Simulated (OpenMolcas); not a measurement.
**Multiconfigurational calculation for V³⁺**

- system: V³⁺, among 5 point charges of −2.6 e at 1.78 Å, trigonal bipyramid (D3h), axial distortion 0.93, whose field is part of the energies.
- method: state-averaged CASSCF, active space 2 electrons in the shell 3d, basis ANO-RCC-VDZP, DKH2 scalar Hamiltonian, spin-orbit coupling by RASSI with atomic mean-field integrals (OpenMolcas)

Input file:
```
&GATEWAY
Coord
1

V 0.0 0.0 0.0
Basis=ANO-RCC-VDZP
Group=NoSym
NoMove
AngMom=0.0 0.0 0.0
AMFI
XField
5 Angstrom 0
1.780000 0.000000 0.000000 -2.600000
-0.890000 1.541525 0.000000 -2.600000
-0.890000 -1.541525 0.000000 -2.600000
0.000000 0.000000 1.655400 -2.600000
0.000000 0.000000 -1.655400 -2.600000
&SEWARD
&RASSCF
FileOrb=start.orb
Symmetry=1
Spin=3
nActEl=2 0 0
Inactive=9
Ras2=5
CIRoot=10 10 1
SDav=10
CIMx=300
Iter=120 100
PrWF=0.3
OrbListing=Nothing
MaxOrb=0
SupSym
1
10 10 11 12 13 14 23 24 25 26 27
>>> COPY $Project.JobIph JOB001
&RASSCF
FileOrb=start.orb
Symmetry=1
Spin=1
nActEl=2 0 0
Inactive=9
Ras2=5
CIRoot=15 15 1
SDav=15
CIMx=300
Iter=120 100
PrWF=0.3
OrbListing=Nothing
MaxOrb=0
SupSym
1
10 10 11 12 13 14 23 24 25 26 27
>>> COPY $Project.JobIph JOB002
&RASSI
NrOfJobIphs=2 10 15
1 2 3 4 5 6 7 8 9 10
1 2 3 4 5 6 7 8 9 10 11 12 13 14 15
IphNames
JOB001
JOB002
EJob
SpinOrbit
DIPRint=1.0
SOCoupling=1000.0
Subsets=2
Property=9
'ANGMOM' 1 'ANGMOM' 2 'ANGMOM' 3 'MLTPL  1' 1 'MLTPL  1' 2 'MLTPL  1' 3
'AMFI' 1 'AMFI' 2 'AMFI' 3
SOProperty=3
'ANGMOM' 1 'ANGMOM' 2 'ANGMOM' 3
```

The file start.orb holds starting orbitals from an earlier step. A driver script formed the levels outside the program, from RASSI's spin-orbit matrix and the active-space energies, averaged over the components of each term or state.

The program's output (extracts):
```
--- SEWARD ---
Basis set label: V.ANO-RCC...5S4P2D1F.

      Electronic valence basis set:
      ------------------
      Associated Effective Charge  23.000000 au
      Associated Actual Charge     23.000000 au
      Nuclear Model: Point charge

      Shell  nPrim  nBasis  Cartesian Spherical Contaminant
         s      21       5        X
         p      15       4        X
         d      10       2                 X
         f       6       1                 X
                  Relativistic Douglas-Kroll-Hess integrals:
                    - DKH order of Hamiltonian: 2
                    - DKH order of Properties : 0
                  Atomic mean-field integrals
--- RASSCF ---
Wave function specifications:
      -----------------------------

      Number of closed shell electrons          18
      Number of electrons in active shells       2
      Max number of holes in RAS1 space          0
      Max nr of electrons in RAS3 space          0
      Number of inactive orbitals                9
      Number of active orbitals                  5
      Number of secondary orbitals              20
      Spin quantum number                      1.0
      State symmetry                             1
Orbital specifications:
      -----------------------

      Symmetry species                           1
                                                 a
      Frozen orbitals                            0
      Inactive orbitals                          9
      Active orbitals                            5
      RAS1 orbitals                              0
      RAS2 orbitals                              5
      RAS3 orbitals                              0
      Secondary orbitals                        20
      Deleted orbitals                           0
      Number of basis functions                 34
      Number of CSFs                            10
      Number of root(s) required                10
      Iter CI   SX   CI       RASSCF       Energy    max ROT     max BLB   max BLB  Level Ln srch  Step   QN
          iter iter root      energy       change     param      element    value   shift minimum  type update
 Nr of preliminary CI iterations:   1
        1   1    7    0  -958.18279262    0.00E+00  -3.14E-01*   9  22 1 -3.75E-01*  0.08   0.00    SX    NO
        2   1    7    0  -958.30539024   -1.23E-01*  8.67E-02    7  20 1  1.31E-01*  0.26   0.00    SX    NO
        3   1    7    0  -958.31409034   -8.70E-03* -3.65E-02    9  22 1 -3.28E-02*  0.17   0.00    SX    NO
        4   1    6    0  -958.31506705   -9.77E-04*  1.44E-02    7  20 1  1.61E-02*  0.21   0.00    SX    NO
        5   1    6    0  -958.31524886   -1.82E-04*  4.33E-03    9  22 1 -6.18E-03*  0.19   0.71    QN   YES
        6   1    4    0  -958.31528606   -3.72E-05* -8.79E-05    9  19 1  9.87E-05   0.20   1.01    QN   YES
        7   1    4    0  -958.31528607   -1.13E-08*  7.93E-06    7  20 1  2.02E-05   0.20   1.10    QN   YES
        8   1    3    0  -958.31528607   -2.58E-10   4.38E-07    7  20 1  2.49E-06   0.20   1.08    QN   YES
      Convergence after  8 iterations
        9   1    3    0  -958.31528607   -1.71E-12   4.38E-07    9  22 1 -1.82E-07   0.20   1.08    QN   YES
      Natural orbitals and occupation numbers for root  1
      sym 1:   0.500000   0.500000   0.000000   0.500000   0.500000
      Natural orbitals and occupation numbers for root  2
      sym 1:   0.500000   0.500000  -0.000000   0.500000   0.500000
      Natural orbitals and occupation numbers for root  3
      sym 1:   0.305585   0.694415  -0.000000   0.694415   0.305585
::    RASSCF root number  1 Total energy:   -958.36876006
::    RASSCF root number  2 Total energy:   -958.36876006
::    RASSCF root number  3 Total energy:   -958.36324960
::    RASSCF root number  4 Total energy:   -958.35179775
::    RASSCF root number  5 Total energy:   -958.35179774
::    RASSCF root number  6 Total energy:   -958.30231389
::    RASSCF root number  7 Total energy:   -958.29353479
::    RASSCF root number  8 Total energy:   -958.29353478
::    RASSCF root number  9 Total energy:   -958.22955601
::    RASSCF root number 10 Total energy:   -958.22955600
--- RASSCF ---
Wave function specifications:
      -----------------------------

      Number of closed shell electrons          18
      Number of electrons in active shells       2
      Max number of holes in RAS1 space          0
      Max nr of electrons in RAS3 space          0
      Number of inactive orbitals                9
      Number of active orbitals                  5
      Number of secondary orbitals              20
      Spin quantum number                      0.0
      State symmetry                             1
Orbital specifications:
      -----------------------

      Symmetry species                           1
                                                 a
      Frozen orbitals                            0
      Inactive orbitals                          9
      Active orbitals                            5
      RAS1 orbitals                              0
      RAS2 orbitals                              5
      RAS3 orbitals                              0
      Secondary orbitals                        20
      Deleted orbitals                           0
      Number of basis functions                 34
      Number of CSFs                            15
      Number of root(s) required                15
      Iter CI   SX   CI       RASSCF       Energy    max ROT     max BLB   max BLB  Level Ln srch  Step   QN
          iter iter root      energy       change     param      element    value   shift minimum  type update
 Nr of preliminary CI iterations:   1
        1   1    4    0  -958.24504083    0.00E+00  -3.25E-02   11  24 1 -6.52E-03*  0.18   0.00    SX    NO
        2   1    6    0  -958.24587311   -8.32E-04*  9.05E-03    8  21 1 -1.43E-02*  0.15   0.00    SX    NO
        3   1    6    0  -958.24597175   -9.86E-05* -5.77E-03    9  22 1  4.39E-03*  0.16   0.00    SX    NO
        4   1    6    0  -958.24599262   -2.09E-05* -2.56E-03    7  20 1 -2.59E-03*  0.16   0.00    SX    NO
        5   1    5    0  -958.24599739   -4.77E-06*  8.68E-04    9  22 1  1.18E-03*  0.16   0.67    QN   YES
        6   1    4    0  -958.24599888   -1.49E-06*  1.01E-05    7  17 1  6.79E-06   0.16   1.01    QN   YES
        7   1    3    0  -958.24599888   -1.87E-10  -1.38E-06    7  20 1 -1.95E-06   0.16   1.17    QN   YES
      Convergence after  7 iterations
        8   1    3    0  -958.24599888   -4.21E-12  -1.38E-06    7  17 1  1.15E-07   0.16   1.17    QN   YES
      Natural orbitals and occupation numbers for root  1
      sym 1:   0.494801  -0.000000   0.505199   0.494801   0.505199
      Natural orbitals and occupation numbers for root  2
      sym 1:   0.494801  -0.000000   0.505199   0.505199   0.494801
      Natural orbitals and occupation numbers for root  3
      sym 1:   0.650185   0.025925   0.650188   0.336851   0.336851
::    RASSCF root number  1 Total energy:   -958.30708569
::    RASSCF root number  2 Total energy:   -958.30708569
::    RASSCF root number  3 Total energy:   -958.30275286
::    RASSCF root number  4 Total energy:   -958.28715645
::    RASSCF root number  5 Total energy:   -958.28715644
::    RASSCF root number  6 Total energy:   -958.28611723
::    RASSCF root number  7 Total energy:   -958.28611723
::    RASSCF root number  8 Total energy:   -958.27870879
::    RASSCF root number  9 Total energy:   -958.27870879
::    RASSCF root number 10 Total energy:   -958.21251665
::    RASSCF root number 11 Total energy:   -958.21251664
::    RASSCF root number 12 Total energy:   -958.20302774
::    RASSCF root number 13 Total energy:   -958.19457547
::    RASSCF root number 14 Total energy:   -958.19457547
::    RASSCF root number 15 Total energy:   -958.05188212
--- RASSI ---
SPIN-FREE ENERGIES:
  (Shifted by EMIN (a.u.) =       -958.3687600608)

 SF State       Relative EMIN(au)   Rel lowest level(eV)    D:o, cm**(-1)      L_eff

     1             0.0000000000        0.0000000000              0.0000         3.0
     2             0.0000000000        0.0000000000              0.0000         3.0
     3             0.0055104579        0.1499471980           1209.4057         3.0
     4             0.0169623141        0.4615680799           3722.7976         2.8
     5             0.0169623167        0.4615681507           3722.7982         2.8
    11             0.0616743680        1.6782450496          13535.9592         2.2
    12             0.0616743690        1.6782450762          13535.9594         2.2
    13             0.0660072036        1.7961475132          14486.9067         2.5
     6             0.0664461670        1.8080923152          14583.2480         1.0
     7             0.0752252658        2.0469837636          16510.0375         3.0
     8             0.0752252810        2.0469841778          16510.0408         3.0
    14             0.0816036156        2.2205475040          17909.9235         2.8
    15             0.0816036164        2.2205475249          17909.9236         2.8
    16             0.0826428260        2.2488258582          18138.0038         4.0
    17             0.0826428260        2.2488258582          18138.0038         4.0
    18             0.0900512687        2.4504198555          19763.9690         4.0
    19             0.0900512687        2.4504198555          19763.9690         4.0
     9             0.1392040547        3.7879352994          30551.7586         1.4
    10             0.1392040592        3.7879354208          30551.7596         1.4
    20             0.1562434080        4.2515997245          34291.4644         3.4
    21             0.1562434243        4.2516001660          34291.4679         3.4
    22             0.1657323172        4.5098060973          36374.0392         2.8
    23             0.1741845931        4.7398042401          38229.0994         3.8
    24             0.1741845957        4.7398043109          38229.0999         3.8
    25             0.3168779435        8.6226881136          69546.6698         1.9
     Dipole printing threshold changed to   1.00000000E+00

++ Dipole transition strengths (spin-free states):
   -----------------------------------------------
     for osc. strength at least  1.00000000E+00

  ( Max oscillator strength is only    1.7811207267715980E-049 )
--
Eigenvalues of complex Hamiltonian:
   -----------------------------------
  (Shifted by EMIN (a.u.) =       -958.3687600608)

 SO State       Relative EMIN(au)   Rel lowest level(eV)    D:o, cm**(-1)     J-value

     1            -0.0014097097        0.0000000004              0.0000         1.5
     2            -0.0014097098        0.0000000000              0.0000         1.5
     3            -0.0000120710        0.0380316887            306.7463         1.8
     4            -0.0000120710        0.0380316887            306.7463         1.8
     5             0.0013744596        0.0757611086            611.0546         1.5
     6             0.0013744596        0.0757611086            611.0546         1.5
     7             0.0052769671        0.1819537482           1467.5560         3.0
     8             0.0054060126        0.1854652535           1495.8782         3.0
     9             0.0054060126        0.1854652526           1495.8781         3.0
    10             0.0164644485        0.4863806240           3922.9243         2.8
    11             0.0166591729        0.4916793454           3965.6614         3.0
    12             0.0170068737        0.5011407672           4041.9729         3.0
    13             0.0170068763        0.5011408369           4041.9734         3.0
    14             0.0174389583        0.5128983865           4136.8045         2.8
    15             0.0174389583        0.5128983869           4136.8045         2.8
    16             0.0614824044        1.7113816107          13803.2236         2.0
    17             0.0614824055        1.7113816392          13803.2238         2.0
    18             0.0652454081        1.8137781565          14629.1074         2.2
    19             0.0666092621        1.8508905168          14928.4388         1.3
    20             0.0666092623        1.8508905204          14928.4388         1.3
    21             0.0672076523        1.8671735426          15059.7702         2.0
    22             0.0743532764        2.0616158788          16628.0535         2.5
    23             0.0743532763        2.0616158772          16628.0534         2.5
    24             0.0752337120        2.0855737519          16821.2867         2.7
    25             0.0752337272        2.0855741655          16821.2901         2.7
    26             0.0761287105        2.1099279041          17017.7162         2.5
    27             0.0761287105        2.1099279041          17017.7162         2.5
    28             0.0815957335        2.2586931762          18217.5891         2.1
    29             0.0815957342        2.2586931965          18217.5892         2.1
    30             0.0826526863        2.2874543288          18449.5634         1.6
    31             0.0826526863        2.2874543288          18449.5634         1.6
    32             0.0901038688        2.4902113333          20084.9089         2.8
    33             0.0901038688        2.4902113333          20084.9089         2.8
    34             0.1387454723        3.8138167932          30760.5069         1.4
    35             0.1387579576        3.8141565361          30763.2471         1.4
    36             0.1392094538        3.8264423745          30862.3391         1.6
    37             0.1392094583        3.8264424958          30862.3401         1.6
    38             0.1396597226        3.8386948115          30961.1617         1.4
    39             0.1396597226        3.8386948111          30961.1617         1.4
    40             0.1562798915        4.2909526471          34608.8671         2.8
    41             0.1562799077        4.2909530882          34608.8707         2.8
Weights of the five most important spin-orbit-free states for each spin-orbit state.

 SO State  Total energy (au)           Spin-free states, spin, and weights
 -------------------------------------------------------------------------------------------------------
    1        -0.001410       2 1.0  0.4998    1 1.0  0.4998   14 0.0  0.0002    8 1.0  0.0001   20 0.0  0.0000
    2        -0.001410       1 1.0  0.4998    2 1.0  0.4998   15 0.0  0.0002    7 1.0  0.0001   21 0.0  0.0000
    3        -0.000012       2 1.0  0.7986    1 1.0  0.2013    7 1.0  0.0001    8 1.0  0.0001   19 0.0  0.0000
    4        -0.000012       1 1.0  0.7986    2 1.0  0.2013    7 1.0  0.0001    8 1.0  0.0001   18 0.0  0.0000
    5         0.001374       2 1.0  0.4999    1 1.0  0.4999   17 0.0  0.0001   16 0.0  0.0001    3 1.0  0.0000
    6         0.001374       1 1.0  0.4999    2 1.0  0.4999   16 0.0  0.0001   17 0.0  0.0001    3 1.0  0.0000
    7         0.005277       3 1.0  0.9815    4 1.0  0.0090    5 1.0  0.0090   13 0.0  0.0005    9 1.0  0.0000
    8         0.005406       3 1.0  0.9914    5 1.0  0.0086   11 0.0  0.0000   24 0.0  0.0000    9 1.0  0.0000
    9         0.005406       3 1.0  0.9914    4 1.0  0.0086   12 0.0  0.0000   23 0.0  0.0000   10 1.0  0.0000
   10         0.016464       4 1.0  0.5000    5 1.0  0.5000    9 1.0  0.0000   10 1.0  0.0000    1 1.0  0.0000
   11         0.016659       4 1.0  0.4909    5 1.0  0.4909    3 1.0  0.0181   22 0.0  0.0000   13 0.0  0.0000
   12         0.017007       4 1.0  0.9903    3 1.0  0.0086   12 0.0  0.0008    8 1.0  0.0002    7 1.0  0.0002
```

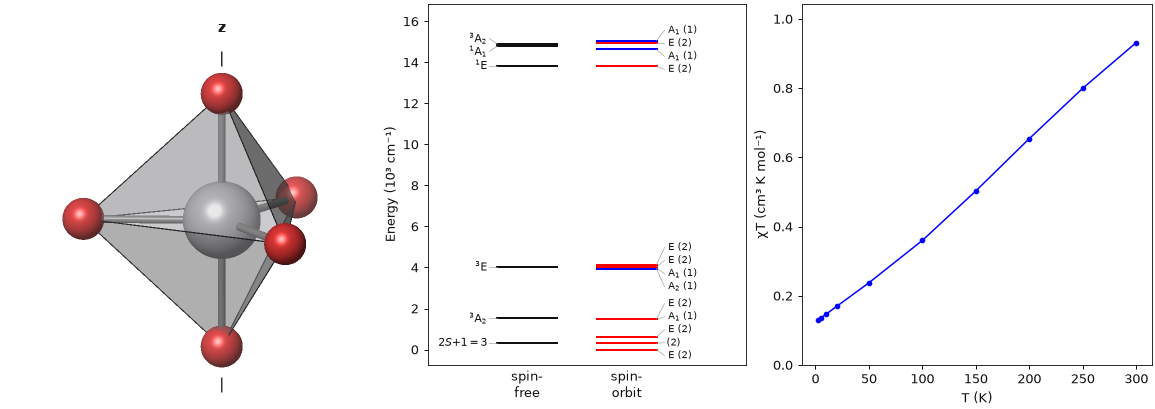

**Figure 1.** V³⁺ (3d²) among 5 point charges of −2.6 e at 1.78 Å, arranged as: trigonal bipyramid (D3h), axial distortion 0.93, with its levels and susceptibility. Labels give the representation in O, Td, D4 or D3 as the site allows (double group for half-integer spin) where it could be assigned and, in brackets, the degeneracy; spin-free states, where drawn, share the zero of the spin-orbit levels. Powder susceptibility by Van Vleck's formula. The ground level is E, doubly degenerate, 100 % from states of spin multiplicity 3. Its principal g values are 0.00, 0.00 and 2.00, easy-axis. The next level lies at 307 cm⁻¹. χT is 0.129 cm³ K mol⁻¹ at 2 K and 0.932 at 300 K, an effective moment of 2.73 μB.

Key numbers:

```tsv
quantity	value
outcome	converged
energy of the lowest spin-free term	−958.36876 hartree
energy of the lowest spin-orbit level	−958.37017 hartree
largest spread among components of a term	0.0 cm⁻¹
hardware	1 CPU thread, shared host
wall time	3.4 s
```

Notes:

Without dynamic correlation the splittings between terms come out too large, often by 20 to 50 %. Limits: point charges lack covalency, field too small at true ligand charges.
